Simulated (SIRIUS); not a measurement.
```yaml
crystal:
  lattice:
    - [4.40400, 0.00000, 0.00000]
    - [0.00000, 4.40400, 0.00000]
    - [0.00000, 0.00000, 4.40400]
  atoms:
    - { symbol: Li, position: [0.00000, 0.00000, 0.00000] }
    - { symbol: Li, position: [0.50000, 0.50000, 0.00000] }
    - { symbol: Li, position: [0.50000, 0.00000, 0.50000] }
    - { symbol: Li, position: [0.00000, 0.50000, 0.50000] }
```

Space group Fm-3m.

Level of theory: SIRIUS Kohn-Sham DFT of a periodic cell, PBE, all-electron FP-LAPW in SIRIUS 7.12.0.

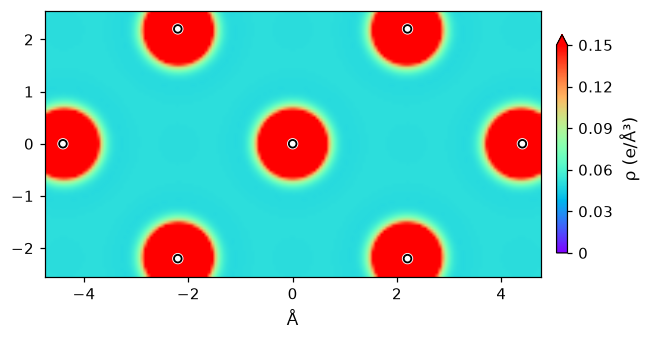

Li. Electron density on the (010) plane of the conventional cell. Circles mark the nuclei in the plane (Li).

The calculation treats all electrons.

### What does the map show?

- The section cuts through Li sites.
- Li–Li (3.11 Å): ρ is about 0.05 e/Å³ halfway.
- Between the atoms the lowest density in this plane is 0.05 e/Å³.

Run time: the PBE single point behind this took 8.1 s of wall time on one thread of Arm Neoverse V2. The host was shared with other jobs, which can slow a run.
